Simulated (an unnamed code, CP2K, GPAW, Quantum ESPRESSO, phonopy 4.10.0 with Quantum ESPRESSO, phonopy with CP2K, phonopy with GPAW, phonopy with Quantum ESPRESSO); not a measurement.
**C (Diamond): phonons from several programs**

How far do programs and bases agree on the phonons of C (Diamond)?

Program: the unnamed code. Level of theory: DFT LDA, scalar-relativistic, plane waves, PAW (first level). Results are calculated unless marked as measured.

Experimental background.

“Superconductivity in diamond” (2004, arxiv:cond-mat/0404156) quotes from earlier work for C, cubic diamond (undoped diamond, literature reference value): lattice constant a (cubic lattice parameter, undoped diamond) 3.5664 Å [Literature comparison value quoted in a figure caption; measurement temperature and …].

“Surface Morphology and Microstructure Evolution of Single Crystal Diamond during Different Homoepitaxial Growth Stages” (2021, pmc:8537231) reports for C, diamond cubic, by confocal Raman, 532 nm excitation (HPHT type Ib (001) substrate, 300 K): Raman mode (first-order diamond Raman peak, HPHT substrate (point V)) 1331.19 cm⁻¹ [nitrogen-containing type Ib HPHT substrate, measured on the cross-section; broader line …].

Report form: the programs' logs are mostly left out.

## (1) Set-up

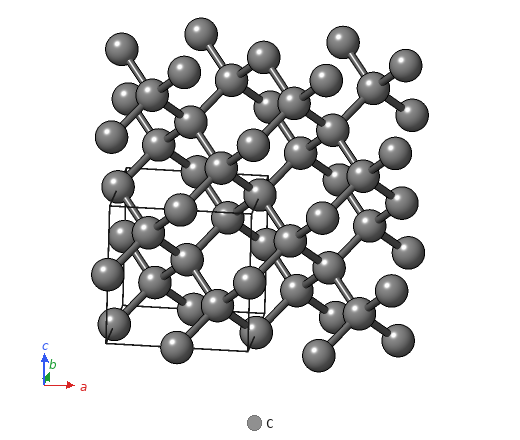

The starting structure, seen slightly off an axis (carbon grey). 2×1×2 cells are drawn. This picture shows the conventional cell, with its axes. Some periodic images of atoms are drawn too.

## (2) A first look

A cheap run with smearing and empty bands tells whether the crystal has a gap, which sets the smearing width and the k meshes later on.

input.yaml

```yaml
crystal:
  lattice:
    - [-1.78337, 0.0, 1.78337]
    - [0.0, 1.78337, 1.78337]
    - [-1.78337, 1.78337, 0.0]
  atoms:
    - { symbol: C, position: [0.5, 0.5, 0.5] }
    - { symbol: C, position: [0.25, 0.25, 0.25] }
kpoints:
  mp_grid: { grid: [8, 8, 8] }
hamiltonian:
  xc: lda
scf:
  occupations: { method: gaussian, width: 0.1 }
output:
  forces: true
  stress: true
  eigenvalues: true
```

Run with:

```sh
$ dft run input.yaml --threads 4 --pin off --max-ram 9216MiB --backend cpu --events-out ev --progress --plain --runs-dir out
```

The job ended after 1.4 s (4 threads of Intel Xeon Platinum 8375C at 2.90GHz (Ice Lake), shared host; peak memory 0.27 GiB).

Worked out from the results:

```yaml
pressure: -13.08 GPa
gap_on_the_k_mesh: 4.104 eV
volume_per_atom: 5.672 Å³
```

A gap of 4.1 eV opens on this mesh, so the crystal is taken as an insulator; the start stands at -13 GPa.

## (3) Rough relaxation

The start is far from rest, so a first relaxation with loose thresholds takes it most of the way.

Edit input.yaml of step 2 so:

```diff
@@ -9,3 +9,3 @@
 kpoints:
-  mp_grid: { grid: [8, 8, 8] }
+  mp_grid: { grid: [10, 10, 10] }
 hamiltonian:
@@ -18 +18,6 @@
   eigenvalues: true
+relax:
+  adjacent_minimum: "off"
+  f_tol: 0.05
+  max_steps: 80
+  cell: { stress_tol: 0.5 }
```

Run time: 0.65 s. Hardware: 4 threads; peak memory 0.31 GiB.

Relaxation path:

```tsv
step	energy less that of the first step (eV)	largest force component (eV/Å)	pressure (GPa)	volume (Å³)
1	0.0000	0.0000	-13.11	11.34
2	-0.0133	0.0000	-5.08	11.14
3	-0.0162	0.0000	0.19	11.02
4*	-0.0141	0.0000	-0.13	11.02
```

Relaxation steps marked * repeat the geometry before them on a plane-wave basis chosen anew for their cell, so energy and pressure can jump there.

Forces are held to the 48 operations that the run works with; a distortion that breaks them can't arise in this run.

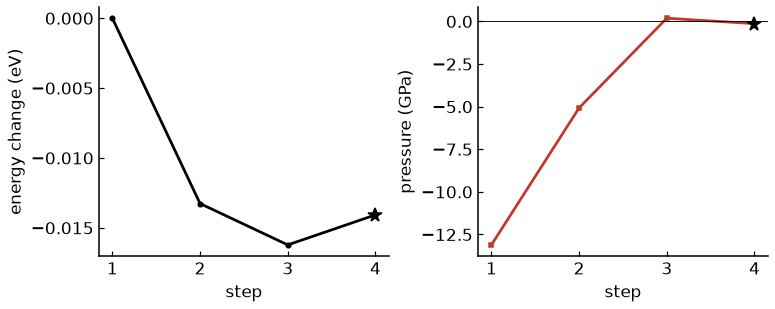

Energy and pressure along the relaxation. Stars mark steps on a basis chosen anew.

```tsv
conventional cell, symmetrised	before	after	change
a (Å)	3.567	3.532	-1.0 %
b (Å)	3.567	3.532	-1.0 %
c (Å)	3.567	3.532	-1.0 %
volume (Å³/atom)	5.67	5.51	-2.9 %
```

Final coordinates:

```xyz
2
Lattice="-1.7660 0.0000 1.7660 0.0000 1.7660 1.7660 -1.7660 1.7660 0.0000" Properties=species:S:1:pos:R:3 pbc="T T T"
C    -1.7660    1.7660    1.7660
C    -0.8830    0.8830    0.8830
```

Worked out from the results:

| Quantity | Value |
| --- | --- |
| pressure | -0.1325 GPa |
| gap on the k-mesh | 4.206 eV |
| volume per atom | 5.508 Å³ |

## (4) Relaxation

Harmonic phonons need atoms free of forces, and the cell at zero pressure is wanted, so the reference level first brings cell and atoms to rest.

input.yaml

```yaml
crystal:
  lattice:
    - [-1.766049583, 0.0, 1.766049583]
    - [0.0, 1.766049583, 1.766049583]
    - [-1.766049583, 1.766049583, 0.0]
  atoms:
    - { symbol: C, position: [0.5, 0.5, 0.5] }
    - { symbol: C, position: [0.25, 0.25, 0.25] }
kpoints:
  mp_grid: { grid: [10, 10, 10] }
hamiltonian:
  xc: lda
scf:
  occupations: { method: gaussian, width: 0.02 }
output:
  forces: true
  stress: true
  eigenvalues: true
  write_density: true
  write_potential: true
  elf: true
  volumetric_format: npy
relax:
  adjacent_minimum: "off"
  f_tol: 0.005
  max_steps: 80
  cell: { stress_tol: 0.05 }
```

It took 0.69 s on 4 threads; peak memory 0.32 GiB.

Little changed from the start: no atom moved by 0.005 Å and no cell edge by 0.1 %.

Worked out from the results:

- pressure: -0.01104 GPa
- gap on the k-mesh: 4.207 eV
- volume per atom: 5.507 Å³

## (5) Tight relaxation

Linear response wants forces and stress near zero, so the relaxation is tightened. Mesh or smearing change with it, which can move the cell a little.

input.yaml, the sections that differ from step 4:

```yaml
crystal:
  lattice:
    - [-1.7658870383, 0.0, 1.7658870383]
    - [0.0, 1.7658870383, 1.7658870383]
    - [-1.7658870383, 1.7658870383, 0.0]
  atoms:
    - { symbol: C, position: [0.5, 0.5, 0.5] }
    - { symbol: C, position: [0.25, 0.25, 0.25] }
kpoints:
  mp_grid: { grid: [12, 12, 12] }
scf:
  occupations: { method: fixed }
relax:
  adjacent_minimum: "off"
  f_tol: 0.001
  max_steps: 60
  cell: { stress_tol: 0.01 }
# hamiltonian, output: as in step 4
```

Wall time 0.57 s (4 threads); peak memory 0.33 GiB.

Little changed from the start: no atom moved by 0.005 Å and no cell edge by 0.1 %.

Numbers from this step:

| Item | Value |
| --- | --- |
| pressure | -0.008159 GPa |
| gap on the k-mesh | 4.197 eV |

The pressure is down to 0.008 GPa, small enough for phonons.

## (6) Linear response in the unnamed code

Linear response needs no supercell and no finite shift, so it serves as the reference.

input.yaml

```yaml
crystal:
  lattice:
    - [-1.7658712177, 0.0, 1.7658712177]
    - [0.0, 1.7658712177, 1.7658712177]
    - [-1.7658712177, 1.7658712177, 0.0]
  atoms:
    - { symbol: C, position: [0.5, 0.5, 0.5] }
    - { symbol: C, position: [0.25, 0.25, 0.25] }
kpoints:
  mp_grid: { grid: [12, 12, 12] }
hamiltonian:
  xc: lda
scf:
  occupations: { method: fixed }
output:
  eigenvalues: true
phonons:
  method: dfpt
  qmesh: [2, 2, 2]
  temperatures: { t_max: 1000, t_step: 50 }
  qpath:
    path:
      - [[0.0, 0.0, 0.0], [0.0, 0.5, 0.5], [0.0, 0.625, 0.375]]
      - [[-0.375, 0.375, 0.0], [0.0, 0.0, 0.0], [0.0, 0.5, 0.0], [-0.25, 0.5, 0.25], [0.0, 0.5, 0.5]]
    npoints: 12
  dielectric: false
```

The job ended after 2.5 s (4 threads; peak memory 0.46 GiB; 8 s of CPU time).

Numbers from this step:

```yaml
sum_rule_residual_before_enforcement: 1.15e-5 eV/Å²
lowest_frequency_on_the_path: 0 cm⁻¹
share_of_modes_beyond_3i_cm_minus1_on_the_dense_interpolated_mesh: 0
highest_optical_zone_centre_mode_no_lo_to_term: 1323 cm⁻¹
lowest_optical_zone_centre_mode: 1323 cm⁻¹
lowest_mode_on_the_q_mesh_acoustic_ones_at_the_zone_centre_apart: 550.5 cm⁻¹
```

Frequencies (cm⁻¹) at each irreducible wavevector; negative means imaginary. Frequencies by wavevector:

```tsv
q (fractions)	star	mode 1	mode 2	mode 3	mode 4	mode 5	mode 6
0 0 0	1	0	0	0	1323	1323	1323
0 0 -0.5	4	550.5	550.5	1076	1231	1231	1265
0 -0.5 -0.5	3	788.4	788.4	1097	1097	1219	1219
```

No LO-TO term; unit eigenvectors of the mass-weighted matrix. Modes at Γ:

```tsv
mode	frequency (cm⁻¹)	symmetry
1	0.0	T1u
2	0.0	T1u
3	0.0	T1u
4	1323.4	T2g
5	1323.4	T2g
6	1323.4	T2g
```

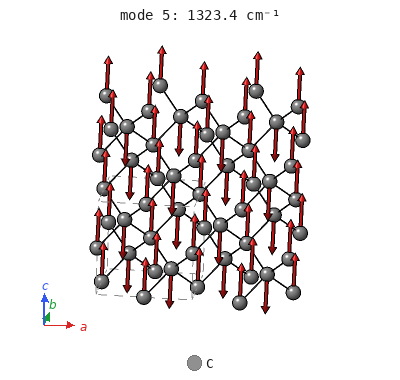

Displacement patterns of mode 5 at Γ; arrows are exaggerated. 2×1×2 conventional cells are drawn. Some periodic images of atoms are drawn too.

The lowest mode on the 2×2×2 mesh, acoustic ones at Γ apart, lies at 551 cm⁻¹.

## (7) The level's own cell, Quantum ESPRESSO LDA

A level has its own equilibrium cell, which is sought here; levels that aren't relaxed below take the first one's cell. Plane waves with JTH PAW potentials: the basis doesn't move with the atoms and converges with the cutoff.

This step: DFT LDA, scalar-relativistic, plane waves, JTH PAW pseudopotentials (Quantum ESPRESSO 7.5).

relax.py

```python
import os
import numpy as np
from ase.io import read, write
from ase.calculators.espresso import Espresso, EspressoProfile
from ase.constraints import FixSymmetry
from ase.optimize import BFGS
from ase.filters import FrechetCellFilter

def calculator(label):
    return Espresso(profile=EspressoProfile(command='mpirun -n 4 pw.x -nk 4', pseudo_dir=os.path.abspath('pseudo')), directory=label,
                    pseudopotentials={'C': 'C.upf'}, kpts=(12, 12, 12),
                    input_data=dict(ecutwfc=68.0, ecutrho=340.0, occupations='smearing', smearing='gaussian', degauss=0.002, conv_thr=1e-10,
                                    mixing_beta=0.7, electron_maxstep=200, tprnfor=True, tstress=True))

atoms = read('POSCAR')
atoms.set_constraint(FixSymmetry(atoms, symprec=1e-3))
atoms.calc = calculator('relax')
opt = BFGS(FrechetCellFilter(atoms), trajectory='relax.traj')
if not opt.run(fmax=0.002, steps=80):
    raise RuntimeError('relaxation not converged')
print('cell', atoms.cell.cellpar().round(4), 'volume per atom', round(atoms.get_volume() / len(atoms), 4))
```

POSCAR

```
C 
 1.0000000000000000
    -1.7658712177463827   -0.0000000000000000    1.7658712177463827
    -0.0000000000000000    1.7658712177463827    1.7658712177463827
    -1.7658712177463827    1.7658712177463827   -0.0000000000000000
 C  
   2
Direct
  0.4999999999999999  0.4999999999999999  0.4999999999999999
  0.2500000000000000  0.2500000000000000  0.2499999999999999
```

Run with:

```sh
$ python relax.py
```

Hardware: 4 MPI ranks.

Little changed from the start: no atom moved by 0.005 Å and no cell edge by 0.1 %.

Numbers from this step:

| Quantity | Value |
| --- | --- |
| volume per atom | 5.495 Å³ |

Its volume is 0.2 % below that of the first level. The cutoff is raised for this step, since the stress converges more slowly than the forces and a low one would shrink the cell.

## (8) Displaced cells, Quantum ESPRESSO LDA (own cell)

Moving one atom of a 2×2×2 supercell by 0.03 Å and reading all forces gives a row of force constants; symmetry keeps the number of cells small.

forces.py

```python
import os
import numpy as np
from ase.io import read, write
from ase.calculators.espresso import Espresso, EspressoProfile
from glob import glob

def calculator(label):
    return Espresso(profile=EspressoProfile(command='mpirun -n 4 pw.x -nk 4', pseudo_dir=os.path.abspath('pseudo')), directory=label,
                    pseudopotentials={'C': 'C.upf'}, kpts=(6, 6, 6),
                    input_data=dict(ecutwfc=50.0, ecutrho=250.0, occupations='smearing', smearing='gaussian', degauss=0.002, conv_thr=1e-10,
                                    mixing_beta=0.7, electron_maxstep=200, tprnfor=True, tstress=False))

forces = []
for name in sorted(glob('POSCAR-*')):
    atoms = read(name, format='vasp')
    atoms.calc = calculator(name.replace('POSCAR', 'disp'))
    forces.append(atoms.get_forces())
    print(name, 'energy', round(atoms.get_potential_energy(), 6), 'eV  largest force', round(float(abs(forces[-1]).max()), 5), 'eV/A', flush=True)
np.save('forces.npy', np.array(forces))
```

POSCAR

```
C 
 1.0000000000000000
    -1.7646785999999992    0.0000000000000000    1.7646785999999994
     0.0000000000000000    1.7646785999999992    1.7646785999999994
    -1.7646785999999992    1.7646785999999994    0.0000000000000000
 C  
   2
Direct
  0.4999999999999999  0.5000000000000001  0.5000000000000000
  0.2499999999999999  0.2500000000000001  0.2500000000000000
```

displace.py

```python
import phonopy
from phonopy.interface.calculator import read_crystal_structure, write_supercells_with_displacements

cell, info = read_crystal_structure('POSCAR', interface_mode='vasp')
ph = phonopy.Phonopy(cell, supercell_matrix=[2, 2, 2], primitive_matrix='P')
ph.generate_displacements(distance=0.03)
write_supercells_with_displacements('vasp', ph.supercell, ph.supercells_with_displacements)
ph.save('phonopy_disp.yaml')
print(len(ph.supercells_with_displacements), 'displaced supercells of', len(ph.supercell), 'atoms')
```

Run with:

```sh
$ python displace.py
$ python forces.py
```

The largest force component is 0.99 eV/Å. The forces are taken at 50 Ry, well under the cutoff of the relaxation, so they carry a larger basis error.

## (9) Force constants by phonopy, Quantum ESPRESSO LDA (own cell)

Forces over shifts give the constants, symmetry fills in the rest, and the drift of the forces is removed so that the acoustic modes vanish at Γ. Only wavevectors that fit the supercell are exact.

phonons.py

```python
import numpy as np
import phonopy

ph = phonopy.load('phonopy_disp.yaml', produce_fc=False, is_nac=False)
f = np.load('forces.npy')
ph.forces = f - f.mean(axis=1, keepdims=True)
ph.produce_force_constants()
ph.symmetrize_force_constants()
ph.run_mesh([2, 2, 2], is_gamma_center=True)
for q, w, x in zip(ph.mesh.qpoints, ph.mesh.weights, ph.mesh.frequencies):
    print('q', np.round(q, 4), 'weight', w, 'THz', np.round(x, 3))
ph.run_mesh([15, 15, 15], is_gamma_center=True)
ph.run_thermal_properties(temperatures=[100, 300], cutoff_frequency=0.05)
for t, F, S, C in zip(*ph.thermal_properties.thermal_properties):
    print(f'T {t:.0f} K  F {F:.3f} kJ/mol  S {S:.3f} J/K/mol  Cv {C:.3f} J/K/mol')
```

Run with:

```sh
$ python phonons.py
```

Worked out from the results:

```yaml
highest_optical_zone_centre_mode_no_lo_to_term: 1325 cm⁻¹
lowest_optical_zone_centre_mode: 1325 cm⁻¹
lowest_mode_on_the_q_mesh_acoustic_ones_at_the_zone_centre_apart: 550.8 cm⁻¹
```

No LO-TO term; unit eigenvectors of the mass-weighted matrix. Modes at Γ:

```tsv
mode	frequency (cm⁻¹)	symmetry
1	0.0	T1u
2	0.0	T1u
3	0.0	T1u
4	1325.5	T2g
5	1325.5	T2g
6	1325.5	T2g
```

Frequencies (cm⁻¹) at each irreducible wavevector; negative means imaginary. Frequencies by wavevector:

```tsv
q (fractions)	star	mode 1	mode 2	mode 3	mode 4	mode 5	mode 6
0 0 0	1	0	0	0	1325	1325	1325
-0.5 0 0	4	550.8	550.8	1080	1234	1234	1266
-0.5 -0.5 0	3	788.7	788.7	1101	1101	1221	1221
```

Phonopy, no LO-TO term. Phonon branches along the path, in cm⁻¹:

```tsv
point	branch 1	branch 2	branch 3	branch 4	branch 5	branch 6
Γ	0	0	0	1326	1326	1326
X	789	789	1101	1101	1221	1221
U	726	952	1061	1124	1142	1239
jump to K	726	952	1061	1124	1142	1239
Γ	0	0	0	1326	1326	1326
L	551	551	1080	1234	1234	1266
W	866	866	1100	1100	1177	1177
X	789	789	1101	1101	1221	1221
```

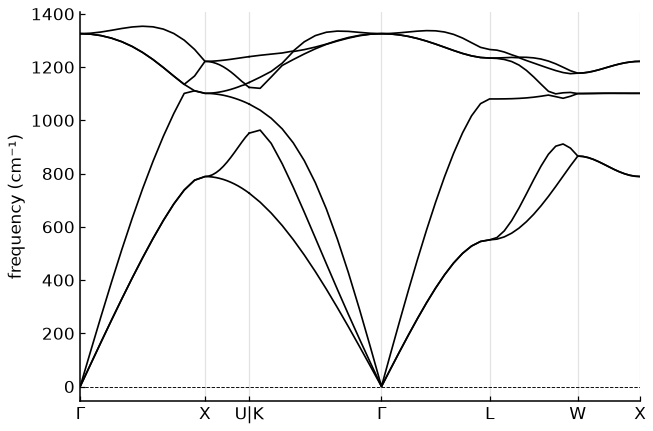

Phonon branches along the path.

The highest mode goes from 1351.2 cm⁻¹ in the first level to 1353.3 cm⁻¹, in a cell 0.2 % smaller, which alone would push it that way.

## (10) Side by side: unnamed-code LDA and Quantum ESPRESSO LDA JTH PAW 50 (own cell)

Modes are matched by rank at each shared wavevector, so modes of unlike symmetry can be paired where their order differs.

Worked out from the results:

```
root-mean-square difference             : 2.37 cm⁻¹
largest difference                      : 3.94 cm⁻¹
root-mean-square difference on the path : 2.2 cm⁻¹
largest difference on the path          : 4 cm⁻¹
```

The 12 of 15 modes that differ most. Frequencies side by side:

```tsv
q (reciprocal lattice)	mode	unnamed-code LDA (cm⁻¹)	Quantum ESPRESSO LDA JTH PAW 50 (own cell) (cm⁻¹)
0 0 0	4	1323	1325
0 0 0	5	1323	1325
0 0 0	6	1323	1325
0 0 -0.5	3	1076	1080
0 0 -0.5	4	1231	1234
0 0 -0.5	5	1231	1234
0 0 -0.5	6	1265	1266
0 -0.5 -0.5	1	788.4	788.7
0 -0.5 -0.5	3	1097	1101
0 -0.5 -0.5	4	1097	1101
0 -0.5 -0.5	5	1219	1221
0 -0.5 -0.5	6	1219	1221
```

Lines: unnamed-code LDA. Phonon branches along the path, in cm⁻¹:

```tsv
point	branch 1	branch 2	branch 3	branch 4	branch 5	branch 6
Γ	0	0	0	1323	1323	1323
X	788	788	1097	1097	1220	1220
U	726	952	1058	1121	1138	1236
K	726	952	1058	1121	1138	1236
Γ	0	0	0	1323	1323	1323
L	551	551	1076	1231	1231	1266
W	865	865	1098	1098	1174	1174
X	788	788	1097	1097	1220	1220
```

The same for Quantum ESPRESSO LDA JTH PAW 50 (own cell):

(Unchanged from step 9.)

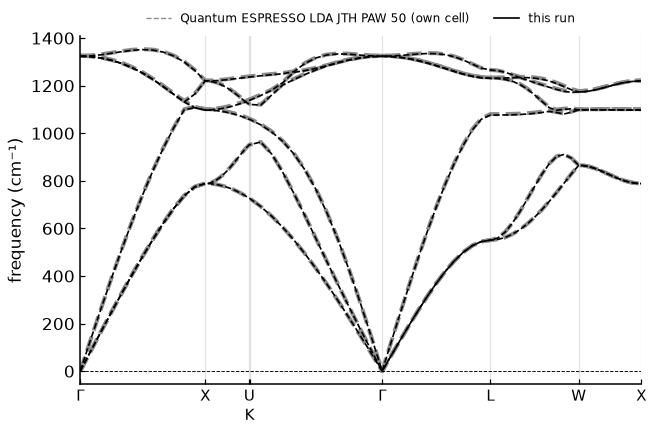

Phonon branches along the path; dashed: Quantum ESPRESSO LDA JTH PAW 50 (own cell).

Differences on the mesh leave out the acoustic modes at Γ and count each listed wavevector once.

The largest difference on the solved modes is 3.9 cm⁻¹, 0.29 % of the first level's highest frequency, between 1097 and 1101 cm⁻¹ as paired by rank.

## (11) The level's own cell, GPAW LDA

A level has its own equilibrium cell, which is sought here; levels that aren't relaxed below take the first one's cell. Plane waves don't move with the atoms and converge with the cutoff; the PAW setups add fixed atomic parts.

This step: DFT LDA, scalar-relativistic, plane waves, GPAW PAW setups (GPAW 26.7.0).

relax.py

```python
import os
import numpy as np
from ase.io import read, write
from gpaw import GPAW, PW, FermiDirac
from ase.constraints import FixSymmetry
from ase.optimize import BFGS
from ase.filters import FrechetCellFilter

def calculator(label):
    return GPAW(mode=PW(850), xc='LDA', kpts={'size': (12, 12, 12), 'gamma': True}, occupations=FermiDirac(0.01),
                convergence={'forces': 1e-4, 'density': 1e-7}, maxiter=200, txt=label + '.txt')

atoms = read('POSCAR')
atoms.set_constraint(FixSymmetry(atoms, symprec=1e-3))
atoms.calc = calculator('relax')
opt = BFGS(FrechetCellFilter(atoms), trajectory='relax.traj')
if not opt.run(fmax=0.002, steps=80):
    raise RuntimeError('relaxation not converged')
print('cell', atoms.cell.cellpar().round(4), 'volume per atom', round(atoms.get_volume() / len(atoms), 4))
```

POSCAR

```
C 
 1.0000000000000000
    -1.7658712177463827   -0.0000000000000000    1.7658712177463827
    -0.0000000000000000    1.7658712177463827    1.7658712177463827
    -1.7658712177463827    1.7658712177463827   -0.0000000000000000
 C  
   2
Direct
  0.4999999999999999  0.4999999999999999  0.4999999999999999
  0.2500000000000000  0.2500000000000000  0.2499999999999999
```

Run with:

```sh
$ mpirun -n 4 gpaw python relax.py
```

Little changed from the start: no atom moved by 0.005 Å and no cell edge by 0.1 %.

Worked out from the results:

```yaml
volume_per_atom: 5.502 Å³
```

Its volume is 0.1 % below that of the first level. The cutoff is raised for this step, since the stress converges more slowly than the forces and a low one would shrink the cell.

## (12) Displaced cells, GPAW LDA (own cell)

forces.py

```python
import os
import numpy as np
from ase.io import read, write
from gpaw import GPAW, PW, FermiDirac
from glob import glob
from ase.parallel import parprint, world

def calculator(label):
    return GPAW(mode=PW(600), xc='LDA', kpts={'size': (6, 6, 6), 'gamma': True}, occupations=FermiDirac(0.01),
                convergence={'forces': 1e-4, 'density': 1e-7}, maxiter=200, txt=label + '.txt')

forces = []
for name in sorted(glob('POSCAR-*')):
    atoms = read(name, format='vasp')
    atoms.calc = calculator(name.replace('POSCAR', 'disp'))
    forces.append(atoms.get_forces())
    parprint(name, 'energy', round(atoms.get_potential_energy(), 6), 'eV  largest force', round(float(abs(forces[-1]).max()), 5), 'eV/A', flush=True)
if world.rank == 0:
    np.save('forces.npy', np.array(forces))
```

POSCAR

```
C 
 1.0000000000000000
    -1.7654302999999996    0.0000000000000000    1.7654302999999991
     0.0000000000000000    1.7654302999999991    1.7654302999999993
    -1.7654302999999996    1.7654302999999993    0.0000000000000000
 C  
   2
Direct
  0.4999999999999999  0.5000000000000001  0.5000000000000001
  0.2499999999999999  0.2500000000000001  0.2500000000000001
```

displace.py is that of step 8.

Run with:

```sh
$ python displace.py
$ mpirun -n 4 gpaw python forces.py
```

Numbers from this step:

| Property | Result |
| --- | --- |
| net force left over, by displaced cell | 0 eV/Å |

The largest force component is 1.00 eV/Å. The forces are taken at 600 eV, well under the cutoff of the relaxation, so they carry a larger basis error.

(Part 1 of 2 ends here.)

[Host names and launcher messages were left out of these logs when they were recorded.]

[Logs are printed without paths, hosts, clocks, repeated set-up lines and the standing remarks that a program may print on its own settings, such as how far it seeks lower states.]

[Hosts, paths, dates, database ids (printed as entryN), source tags and the programs' standing remarks are cut or masked in the printed files.]
